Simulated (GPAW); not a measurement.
# Ag L₃-edge XANES of TiAg (P4/mmm)

Aim: the near-edge shape at the Ag L₃ edge of TiAg (P4/mmm), and what the core hole does to it.

Calculated with GPAW 26.7.0; X-ray absorption from dipole matrix elements to empty bands, plane-wave PAW PBE.

## (1) Set-up

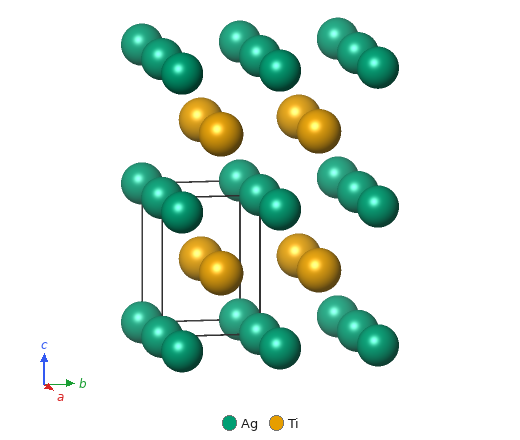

The starting structure, seen slightly off an axis (silver teal, titanium orange). 2×2×2 cells are drawn. Some periodic images of atoms are drawn too.

Structure file:

```xyz
2
Lattice="2.9020 0.0000 0.0000 0.0000 2.9020 0.0000 0.0000 0.0000 4.0770" Properties=species:S:1:pos:R:3 pbc="T T T"
Ag    0.0000    0.0000    0.0000
Ti    1.4510    1.4510    2.0385
```

## (2) Ground state of the crystal

A plain self-consistent run shows whether there is a gap, which decides the set-up of the core-hole run.

scf.py

```python
import numpy as np
from ase import Atoms
from ase.parallel import parprint, paropen
from gpaw import GPAW, PW, FermiDirac, Mixer, MixerDif, setup_paths
from gpaw.test import gen
setup_paths.insert(0, '.')
gen('Ag', name='nch2p', xcname='PBE', corehole=(2, 1, 0), write_xml=True)
from gpaw.mpi import world
world.barrier()

atoms = Atoms('AgTi',
    cell=[[2.902, 0, 0],
     [0, 2.902, 0],
     [0, 0, 4.077]],
    scaled_positions=[[0, 0, 0],
     [0.5, 0.5, 0.5]],
    pbc=True)
atoms.calc = calc = GPAW(legacy_gpaw=True, mode=PW(430, force_complex_dtype=True), xc='PBE', setups={0: 'nch2p'},
    kpts={'size': (9, 9, 6), 'gamma': True}, occupations=FermiDirac(0.05),
    charge=0, mixer=Mixer(0.1, 5, 50), maxiter=150,
    convergence={'density': 0.0001, 'eigenstates': 1e-6}, txt='scf.txt')
energy = atoms.get_potential_energy() + calc.get_reference_energy()
ef = calc.get_fermi_level()
out = dict(energy=energy, fermi=ef, forces=atoms.get_forces().tolist())
parprint(f'all-electron energy {energy:.4f} eV, Fermi level {ef:.4f} eV')
ev = np.array([[calc.get_eigenvalues(k, s) for k in range(len(calc.get_ibz_k_points()))] for s in range(calc.get_number_of_spins())])
out['homo'], out['lumo'], out['counts'] = ev[ev < ef].max(), ev[ev > ef].min(), sorted(set((ev < ef).sum((0, 2)).tolist()))
out['filled'] = (ev[:, 0] < ef).sum(1).tolist()
import json
with paropen('out.json', 'w') as f:
    json.dump(out, f)
```

Run with:

```console
$ OMP_NUM_THREADS=1 mpirun -n 4 gpaw python scf.py
```

Numbers of over 12 decimals in the logs are rounded to 6 here.

Log:

```text
Input parameters:
  convergence: {density: 0.0001,
                eigenstates: 1e-06}
  kpts: {gamma: True,
         size: (9, 9, 6)}
  maxiter: 150
  mixer: {backend: pulay,
          beta: 0.1,
          method: separate,
          nmaxold: 5,
          weight: 50}
  mode: {ecut: 430.0,
         force_complex_dtype: True,
         name: pw}
  occupations: {fixmagmom: False,
                name: fermi-dirac,
                width: 0.05}
  setups: {0: nch2p}
  xc: PBE

Initialize ...

[... PAW data sets ...]

Reference energy: -167821.841933  # eV

Spin-paired calculation

[... convergence settings ...]
Symmetries present (total): 16
  [... symmetry matrices ...]

486 k-points: 9 x 9 x 6 Monkhorst-Pack grid + [0.000000,0.000000,1/12]
60 k-points in the irreducible part of the Brillouin zone
       k-points in crystal coordinates                weights
   0:     0.00000000    0.00000000    0.00000000          1/486
   1:     0.00000000    0.00000000    0.16666667          2/486
   2:     0.00000000    0.00000000    0.33333333          2/486
   3:     0.00000000    0.00000000    0.50000000          1/486
   4:     0.11111111    0.00000000    0.00000000          4/486
   5:     0.11111111    0.00000000    0.16666667          8/486
   6:     0.11111111    0.00000000    0.33333333          8/486
   7:     0.11111111    0.00000000    0.50000000          4/486
   8:     0.11111111    0.11111111    0.00000000          4/486
   9:     0.11111111    0.11111111    0.16666667          8/486
          ...
  59:     0.44444444    0.44444444    0.50000000          4/486

Wave functions: Plane wave expansion
  Cutoff energy: 430.000 eV
  Number of coefficients (min, max): 673, 710
  Pulay-stress correction: 0.000000 eV/Ang^3 (de/decut=0.000000)
  Using FFTW library
  Wavefunction extrapolation:
    Improved wavefunction reuse through dual PAW basis

Occupation numbers: Fermi-Dirac:
  width: 0.0500  # eV

Eigensolver
   Davidson(niter=2)

Densities:
  Coarse grid: 14*14*20 grid
  Fine grid: 28*28*40 grid
  Total Charge: 0.000000

Density mixing:
  Method: separate
  Backend: pulay
  Linear mixing parameter: 0.1
  old densities: 5
  Width of damping distribution: 1.1
  Damping of long wavelength oscillations: 50

[... Hamiltonian set-up ...]
Number of atoms: 2
Number of atomic orbitals: 25
Number of bands in calculation: 22
Number of valence electrons: 29
Bands to converge: occupied

... initialized

Initializing position-dependent things.

Density initialized from atomic densities
Creating initial wave functions:
  22 bands from LCAO basis set

Positions:
   0 Ag     0.000000    0.000000    0.000000    ( 0.0000,  0.0000,  0.0000)
   1 Ti     1.451000    1.451000    2.038500    ( 0.0000,  0.0000,  0.0000)

Unit cell:
           periodic     x           y           z      points  spacing
  1. axis:    yes    2.902000    0.000000    0.000000    14     0.2073
  2. axis:    yes    0.000000    2.902000    0.000000    14     0.2073
  3. axis:    yes    0.000000    0.000000    4.077000    20     0.2039

  Lengths:   2.902000   2.902000   4.077000
  Angles:   90.000000  90.000000  90.000000

Effective grid spacing dv^(1/3) = 0.2061

iter:   1   -10.995848
iter:   2    -9.759348   -1.49  -1.29
iter:   3    -9.399863   -2.06  -1.46
iter:   4    -9.318127   -2.24  -1.69
iter:   5    -9.319255   -3.07  -2.01
iter:   6    -9.308229c  -3.10  -2.05
iter:   7    -9.304858c  -4.34  -2.70
iter:   8    -9.302761c  -3.87  -2.75
iter:   9    -9.302283c  -4.35  -3.15
iter:  10    -9.302213c  -5.10  -3.26
iter:  11    -9.302216c  -6.19c -3.72
iter:  12    -9.302214c  -6.50c -3.77
iter:  13    -9.302218c  -6.80c -3.89
iter:  14    -9.302214c  -7.26c -4.12c

Converged after 14 iterations.

Dipole moment: (-0.000000, -0.000000, 0.000000) |e|*Ang

Energy contributions relative to reference atoms: (reference = -167821.841933)

Kinetic:         -1.266605
Potential:       -0.709498
External:        +0.000000
XC:              -7.590867
Entropy (-ST):   -0.023798
Local:           +0.276654
SIC:             +0.000000
--------------------------
Free energy:     -9.314113
Extrapolated:    -9.302214

Showing only first 2 kpts
 Kpt  Band  Eigenvalues  Occupancy
  0    12      4.76810    2.00000
  0    13      8.09715    1.99992
  0    14      8.52534    1.66049
  0    15     10.60695    0.00000

  1    12      4.77286    2.00000
  1    13      7.93054    2.00000
  1    14      8.02413    1.99998
  1    15     10.05024    0.00000

Fermi level: 8.60471

No gap
No difference between direct/indirect transitions

Forces in eV/Ang:
  0 Ag    0.00000    0.00000    0.00000
  1 Ti    0.00000    0.00000    0.00000
Scalar-relativistic atomic PBE calculation for Ag (Silver, Z=47)
Core hole in 2p state (2p occupation: 6.0)
750 radial gridpoints.
|------------------------------------------------|
|------------------------------------------------|
[... the atom generator's iteration count ...]

Energy contributions:
-------------------------
Kinetic:    +5516.585428
XC:          -149.054870
Potential: -10681.402756
-------------------------
Total:      -5313.872198

state      eigenvalue         ekin         rmax
-----------------------------------------------
1s^2.0 :  -929.931437  1181.756001        0.020
2s^2.0 :  -136.960318   243.408715        0.114
2p^6.0 :  -122.941722   232.206907        0.091
3s^2.0 :   -25.108716    67.610154        0.333
3p^6.0 :   -20.489345    62.715017        0.326
3d^10.0:   -13.174509    56.521016        0.274
4s^2.0 :    -3.489907    16.935971        0.823
4p^6.0 :    -2.152673    14.016611        0.877
4d^10.0:    -0.273619     7.693381        1.036
5s^1.0 :    -0.161719     1.388560        2.503
5p^0.0 :    -0.027117     0.431615        3.860
-----------------------------------------------
(units: Bohr and Hartree)

Generating PAW setup
Kinetic energy of the core from tauc = 5489.147069118355
Cutoffs:
rc(s)=2.430
rc(p)=2.510
rc(d)=2.230
rc(vbar)=2.460
rc(comp)=2.370
rc(nct)=2.510

Kinetic energy of the core states: 5354.163393
Charge: 0.0
Core electrons: 30.0
Valence electrons: 17.0
Pseudo-core charge: 0.068819
Shape function alpha=1.780
Pseudo-electron charge 6.150560
state    eigenvalue         norm
--------------------------------
5s(1) :    -0.161719     1.050490
*s    :     0.838281
4p(6) :    -2.152673     0.097467
5p(0) :    -0.027117     1.000444
4d(10):    -0.273619     0.444645
*d    :     0.726381
--------------------------------

Diagonalizing with gridspacing h=0.050

state   all-electron     PAW
-------------------------------
5s:      -0.161719    -0.161848
4p:      -2.152673    -2.153187
4d:      -0.273619    -0.274436
*f:                    0.069174
-------------------------------
all-electron energy -167831.1441 eV, Fermi level 8.6047 eV
```

Wall time 7.6 s (4 MPI ranks of Intel Xeon Platinum 8488C (Sapphire Rapids), shared host); peak memory 0.17 GiB; 29 s of CPU time.

The mesh shows no gap, so the system is treated as a metal and the core electron is put at the Fermi level (neutral cell).

## (3) Spectrum without a core hole, Ag atom 1

Without a hole the spectrum is the empty density of states of the right symmetry on the absorber, weighted by matrix elements. It needs only the small cell and serves as the baseline. The data set with a hole of occupation 0 only carries the core orbital.

The absorber has 8 Ti at 2.89 Å and 4 Ag at 2.90 Å (cuboctahedral, site symmetry 4/mmm).

xas.py

```python
import numpy as np
from ase import Atoms
from ase.parallel import parprint, paropen
from gpaw import GPAW, PW, FermiDirac, Mixer, MixerDif, setup_paths
from gpaw.test import gen
setup_paths.insert(0, '.')
gen('Ag', name='nch2p', xcname='PBE', corehole=(2, 1, 0), write_xml=True)
from gpaw.mpi import world
world.barrier()

atoms = Atoms('AgTi',
    cell=[[2.902, 0, 0],
     [0, 2.902, 0],
     [0, 0, 4.077]],
    scaled_positions=[[0, 0, 0],
     [0.5, 0.5, 0.5]],
    pbc=True)
atoms.calc = calc = GPAW(legacy_gpaw=True, mode=PW(430, force_complex_dtype=True), xc='PBE', setups={0: 'nch2p'},
    kpts={'size': (12, 12, 8), 'gamma': True}, occupations=FermiDirac(0.1),
    charge=0, mixer=Mixer(0.1, 5, 50), maxiter=150,
    convergence={'density': 0.0001, 'eigenstates': 1e-6}, txt='scf.txt')
energy = atoms.get_potential_energy() + calc.get_reference_energy()
ef = calc.get_fermi_level()
out = dict(energy=energy, fermi=ef, forces=atoms.get_forces().tolist())
parprint(f'all-electron energy {energy:.4f} eV, Fermi level {ef:.4f} eV')
ev = np.array([[calc.get_eigenvalues(k, s) for k in range(len(calc.get_ibz_k_points()))] for s in range(calc.get_number_of_spins())])
out['homo'], out['lumo'], out['counts'] = ev[ev < ef].max(), ev[ev > ef].min(), sorted(set((ev < ef).sum((0, 2)).tolist()))
out['filled'] = (ev[:, 0] < ef).sum(1).tolist()

from ase.units import Ha
from gpaw.xas import dipole_matrix_elements
nb = int(calc.get_number_of_electrons() / 2) + 29
top = nb
nscf = calc.fixed_density(kpts={'size': (9, 9, 6), 'gamma': True},
    convergence={'eigenstates': 1.0}, txt='nscf.txt')
nscf.diagonalize_full_hamiltonian(nbands=nb)
cell = atoms.cell.array
ops = [cell.T @ U.T @ np.linalg.inv(cell.T) for U in nscf.wfs.kd.symmetry.op_scc]
E = np.arange(-25, 34, 0.1)
fwhm = np.interp(E, [4, 25], [2.4, 3.5])
Y, X, zero, highest = 0, 0, 1e9, 1e9
for spin in range(nscf.get_number_of_spins()):
    wfs = nscf.wfs
    mine = wfs.bd.get_slice()  # this rank's bands
    A = dipole_matrix_elements(wfs.setups[0])
    eps = np.zeros((wfs.kd.nibzkpts, nb))
    d = np.zeros((3, A.shape[1], wfs.kd.nibzkpts, nb), complex)
    for kpt in wfs.kpt_u:
        if kpt.s == spin and 0 in kpt.P_ani:
            eps[kpt.k, mine] = kpt.eps_n * Ha
            d[:, :, kpt.k, mine] = (kpt.weight * wfs.nspins / 2) ** 0.5 * np.inner(A, kpt.P_ani[0])
    world.sum(eps)
    world.sum(d)
    T = np.einsum('amkn,bmkn->abkn', d, d.conj()).real
    T = sum(np.einsum('ai,ijkn,bj->abkn', R, T, R) for R in ops) / len(ops)
    empty = eps > ef
    zero, highest = min(zero, eps[empty].min()), min(highest, eps[:, top - 1].min())
    lines = [(eps, T, empty)] if spin == 0 else lines + [(eps, T, empty)]
for eps, T, empty in lines:
    f = np.einsum('aakn->akn', T).reshape(3, -1)
    x = eps.ravel() - zero
    w = np.interp(x, E, fwhm) / 2.35482
    g = np.exp(-0.5 * ((E[:, None] - x) / w) ** 2) / (w * (2 * np.pi) ** 0.5)
    Y = Y + (f * empty.ravel()) @ g.T
    X = X + (f * ~empty.ravel()) @ g.T
out.update(E=E.round(2).tolist(), xas=Y.tolist(), xes=X.tolist(), zero=zero, valid=highest - zero, nk=len(eps), nb=nb)
for i in range(0, len(E), 10):
    parprint(f'{E[i]:7.2f}', *(f'{v:10.3e}' for v in Y[:, i]))
import json
with paropen('out.json', 'w') as f:
    json.dump(out, f)
```

Run with:

```console
$ OMP_NUM_THREADS=1 mpirun -n 4 gpaw python xas.py
```

Log:

```text
Input parameters:
  convergence: {density: 0.0001,
                eigenstates: 1e-06}
  kpts: {gamma: True,
         size: (12, 12, 8)}
  maxiter: 150
  mixer: {backend: pulay,
          beta: 0.1,
          method: separate,
          nmaxold: 5,
          weight: 50}
  mode: {ecut: 430.0,
         force_complex_dtype: True,
         name: pw}
  occupations: {fixmagmom: False,
                name: fermi-dirac,
[...]
*d    :     0.726381
--------------------------------

Diagonalizing with gridspacing h=0.050

state   all-electron     PAW
-------------------------------
5s:      -0.161719    -0.161848
4p:      -2.152673    -2.153187
4d:      -0.273619    -0.274436
*f:                    0.069174
-------------------------------
all-electron energy -167831.1408 eV, Fermi level 8.6487 eV
[...]
32.00  3.579e-06  3.579e-06  3.445e-06
  33.00  3.581e-06  3.581e-06  3.440e-06
[key lines of the parts left out:]
Converged after 14 iterations.
Dipole moment: (-0.000000, -0.000000, -0.000000) |e|*Ang
Free energy:     -9.348237
Fermi level: 8.64871
```

Elapsed: 21 s, on 4 MPI ranks; peak memory 0.25 GiB.

The Ag L₃ spectrum, Ag atom 1, no core hole (energy from the lowest empty level; intensity scaled to a mean of 1 over the first 20 eV; polarised curves are means over the symmetry-equivalent atoms):

```csv
E (eV),isotropic,ε ⊥ c,ε ∥ c
-2.0,0.05,0.04,0.05
-0.5,0.56,0.54,0.61
1.0,1.38,1.33,1.48
2.5,1.22,1.17,1.32
4.0,0.65,0.64,0.66
5.5,0.62,0.64,0.58
7.0,0.85,0.83,0.87
8.5,1.08,1.06,1.12
10.0,1.21,1.20,1.21
11.5,1.16,1.16,1.17
13.0,1.07,1.07,1.07
14.5,0.96,0.96,0.96
16.0,0.94,0.95,0.91
17.5,1.02,1.03,1.01
19.0,0.91,0.91,0.90
20.5,0.78,0.79,0.77
22.0,1.02,1.02,1.01
23.5,1.24,1.24,1.24
25.0,1.20,1.19,1.21
26.5,1.03,1.03,1.04
28.0,0.87,0.87,0.88
29.5,0.84,0.84,0.84
31.0,0.87,0.88,0.86
```

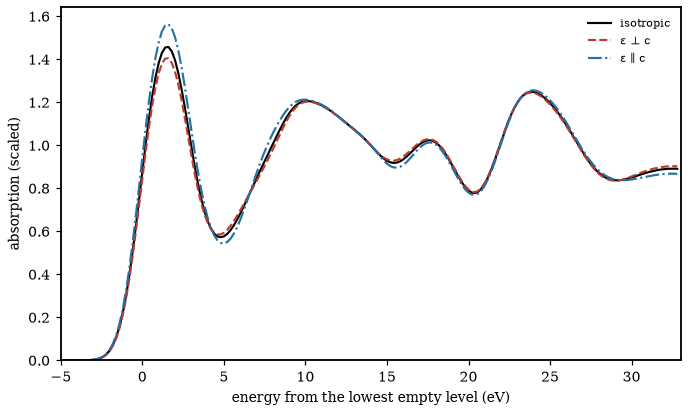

The Ag L₃ edge, Ag atom 1, no core hole: main maxima at 1.6, 10.0 and 23.8 eV.

Main maxima below 30 eV (height): 1.6 eV (1.46), 10.0 eV (1.21), 17.6 eV (1.02) and 23.8 eV (1.25). At an L edge the dipole rule selects empty d and s states; the absorber's d shell is nominally full, so the onset shows only d character mixed into the empty bands.

The same matrix elements for filled bands give the Ag L₃ emission of Ag atom 1 (ground-state approximation; energy from the lowest empty level, largest value 1):

```csv
E (eV),emission
-24.0,0.00
-22.5,0.00
-21.0,0.00
-19.5,0.00
-18.0,0.00
-16.5,0.00
-15.0,0.00
-13.5,0.00
-12.0,0.00
-10.5,0.00
-9.0,0.00
-7.5,0.11
-6.0,0.71
-4.5,0.91
-3.0,0.27
-1.5,0.07
0.0,0.04
1.5,0.01
3.0,0.00
```

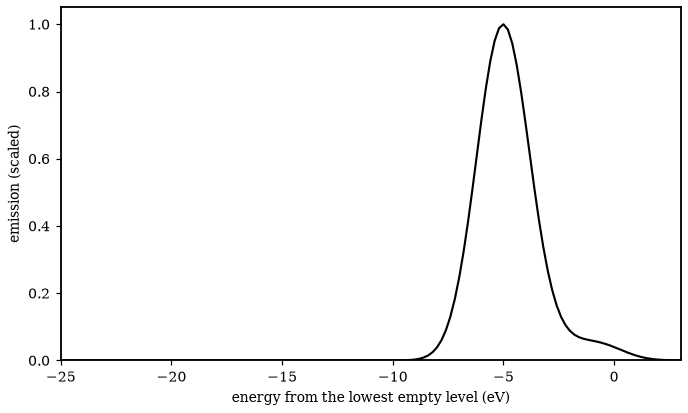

X-ray emission from the filled bands.

Emission maxima: -5.0 eV (1.00).

## (4) Supercell without a hole, the energy reference

The photon energy needs a difference of total energies, so the cell and mesh of the coming hole run are first run without a hole.

scf.py: that of step 2 with these lines changed.

```diff
@@ -10,11 +10,17 @@
 
-atoms = Atoms('AgTi',
-    cell=[[2.902, 0, 0],
-     [0, 2.902, 0],
-     [0, 0, 4.077]],
+atoms = Atoms('Ag4Ti4',
+    cell=[[2.902, 2.902, 4.077],
+     [-2.902, 2.902, -4.077],
+     [-2.902, 2.902, 4.077]],
     scaled_positions=[[0, 0, 0],
-     [0.5, 0.5, 0.5]],
+     [0.5, 0.5, 0],
+     [0, 0.5, 0.5],
+     [0.5, 0, 0.5],
+     [0.5, 0, 0],
+     [0, 0.5, 0],
+     [0.5, 0.5, 0.5],
+     [0, 0, 0.5]],
     pbc=True)
 atoms.calc = calc = GPAW(legacy_gpaw=True, mode=PW(430, force_complex_dtype=True), xc='PBE', setups={0: 'nch2p'},
-    kpts={'size': (9, 9, 6), 'gamma': True}, occupations=FermiDirac(0.05),
+    kpts={'size': (6, 6, 6), 'gamma': True}, occupations=FermiDirac(0.1),
     charge=0, mixer=Mixer(0.1, 5, 50), maxiter=150,
```

Run with:

```console
$ OMP_NUM_THREADS=1 mpirun -n 4 gpaw python scf.py
```

Log:

```text
Input parameters:
  convergence: {density: 0.0001,
                eigenstates: 1e-06}
  kpts: {gamma: True,
         size: (6, 6, 6)}
  maxiter: 150
  mixer: {backend: pulay,
          beta: 0.1,
          method: separate,
          nmaxold: 5,
          weight: 50}
  mode: {ecut: 430.0,
         force_complex_dtype: True,
         name: pw}
  occupations: {fixmagmom: False,
                name: fermi-dirac,
[...]
*s    :     0.838281
4p(6) :    -2.152673     0.097467
5p(0) :    -0.027117     1.000444
4d(10):    -0.273619     0.444645
*d    :     0.726381
--------------------------------

Diagonalizing with gridspacing h=0.050

state   all-electron     PAW
-------------------------------
5s:      -0.161719    -0.161848
4p:      -2.152673    -2.153187
4d:      -0.273619    -0.274436
*f:                    0.069174
-------------------------------
all-electron energy -671324.5598 eV, Fermi level 8.6500 eV
[key lines of the parts left out:]
Converged after 15 iterations.
Dipole moment: (-0.000000, -0.000000, -0.000000) |e|*Ang
Free energy:    -37.394694
Fermi level: 8.65003
```

Elapsed: 42 s, on 4 MPI ranks; peak memory 0.27 GiB.

Reference energy: -671324.560 eV with the cores included.

(Part 1 of 2 ends here.)

[Banner, clock and machine lines of the logs are left out without a mark of their own.]

[Logs are printed without paths, hosts, clocks, repeated set-up lines and the standing remarks that a program may print on its own settings, such as how far it seeks lower states.]

[Hosts, paths, dates, database ids (printed as entryN), source tags and the programs' standing remarks are cut or masked in the printed files.]

[Lists of maxima count a maximum above −3 eV only where it reaches 4 % of the highest in the window and stands out from its surroundings by 2 % of it (1.5 % where it reaches 55 %); shoulders and weaker maxima are passed over, and of the rest the first, up to two pre-edge ones and the few strongest are named.]
